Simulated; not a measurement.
# BaZnPF: crystal structure

BaZnPF (space group P4/nmm, No. 129), a = 4.230 Å and c = 9.685 Å. The picture shows the structure after relaxing cell and atoms with RPBE.

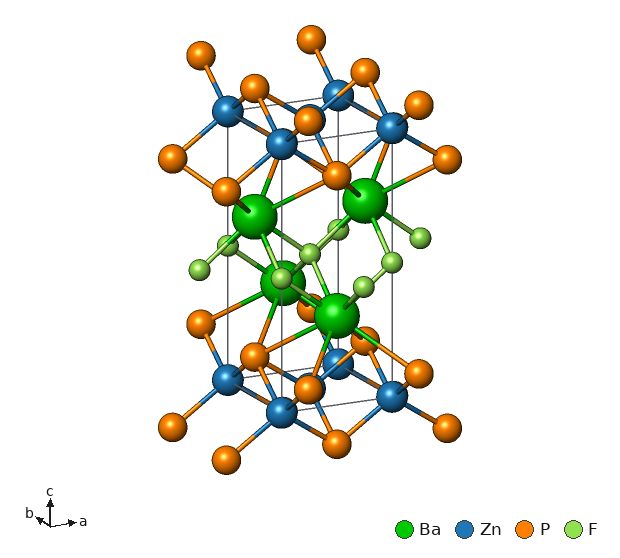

Thin lines mark the conventional cell. Atoms beyond the cell are drawn where they complete the neighbours of those inside.

## Read from the plot

1. How many F or P atoms surround each Ba, and how are they arranged?
2. By how many P atoms is Zn surrounded, and in which shape?
3. And seen from F: to which atoms is it bound?

## Answers

1. Four F and four P, at the corners of a distorted square antiprism, four at 2.67 Å and four at 3.48 Å.
2. Four P, at the corners of a tetrahedron, 2.55 Å away.
3. To four Ba.

The run (cell relaxation, RPBE, BaZnPF, 8 atoms, k-mesh 7×7×3, cutoff 420 eV) took 18 s on 8 threads of Arm Neoverse V2, shared host.
